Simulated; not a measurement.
# Vibrational spectrum of crystalline SrCl₂

SrCl₂ (space group Fm3̄m, No. 225); a = 7.039 Å. The phonons were computed with PBE in Quantum ESPRESSO and phonopy by finite displacements in a 2 × 2 × 2 supercell, at the computed lattice constants. The density of states beside it is slightly smoothed.

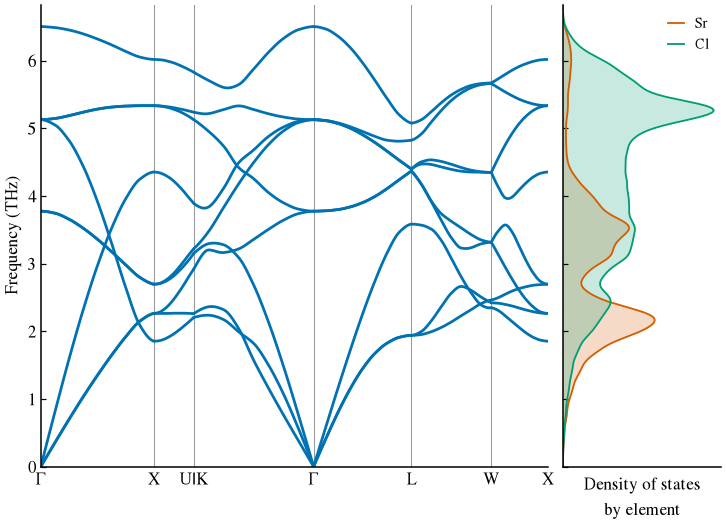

**What is the highest frequency on the path, in THz and in cm⁻¹?** 6.50 THz, which is 217 cm⁻¹.

**Which of the acoustic branches coincide along a line from Γ?** Along Γ–L, for example, the two lowest branches coincide: they are the transverse acoustic pair, which reaches 1.94 THz at L.

**How many atoms does the primitive cell hold, judging by the number of branches?** Three: there are 9 branches, three for each atom.

**What do the slopes of the acoustic branches at Γ tell?** The slopes of the acoustic branches next to Γ give speeds of sound towards X of 2.0 km/s for the two transverse waves and 4.6 km/s for the longitudinal one.

In the lowest 30 % of the frequency range Sr has 68 % of the density of states, in the highest quarter Cl has 93 %. Close to Γ the long-range electric field of the longitudinal optical vibrations matters: towards X the highest mode starts at 6.50 THz, while without that field no zone-centre mode would lie above 5.13 THz.

Measured cost of this study's runs, whether or not they are used above (PBE, SrCl2, cutoff 40 Ry), on shared hosts:

| program | run | atoms | k-mesh | supercell | hardware | runs | wall time |
| --- | --- | --- | --- | --- | --- | --- | --- |
| Quantum ESPRESSO's pw.x | SCF | 3 | 4×4×4 | – | 8 MPI ranks of Arm Neoverse V2 | 1 | 2.6 s |
| Quantum ESPRESSO's pw.x | cell relaxation | 3 | 6×6×6 | – | 8 MPI ranks of Arm Neoverse V2 | 1 | 17 s |
| Quantum ESPRESSO's pw.x | SCF | 3 | 8×8×8 | – | 8 MPI ranks of Arm Neoverse V2 | 1 | 7 s |
| Quantum ESPRESSO's ph.x | phonons by linear response | 3 | 8×8×8 | – | 8 MPI ranks of Arm Neoverse V2 | 1 | 2.5 min |
| Quantum ESPRESSO's pw.x | SCF | 24 in the unit cell | 2×2×2 | 2×2×2 | 4 MPI ranks of Arm Neoverse V2 | 2 | 4.5 to 4.8 min each |

Each time is that of one step. Some steps read the files of earlier runs, which need not all be listed here.

[This study's Quantum ESPRESSO runs used version 7.5.]
